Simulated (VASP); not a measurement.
# How the atoms sit in BN

BN (space group P6₃mc, No. 186); a = 2.525 Å and c = 4.178 Å. The picture shows the structure after relaxing cell and atoms with LDA in VASP.

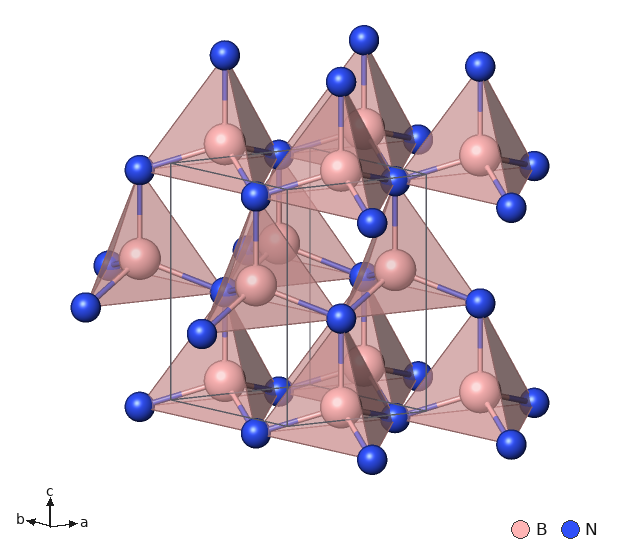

The B atoms sit inside the shaded polyhedra. The frame is the conventional cell. Atoms beyond the cell are drawn where they complete the neighbours of those inside.

Each B has four N neighbours, 1.55–1.56 Å away, at the corners of a tetrahedron. The BN₄ tetrahedra share corners with one another. Each N is bound to four B. Taken together, the bonds run through the whole crystal in three dimensions.

With 2 formula units in a cell of 23.1 Å³ the density is 3.57 g/cm³. The relaxed cell's volume is 1.3 % smaller than the measured one.

Cost of the run (VASP, whole script (driven by ASE), LDA, BN, 4 atoms, k-mesh 11×11×6, cutoff 520 eV): 9 s of wall time on 4 MPI ranks of Intel Xeon Platinum 8259CL at 2.50GHz (Skylake/Cascade Lake), shared host.
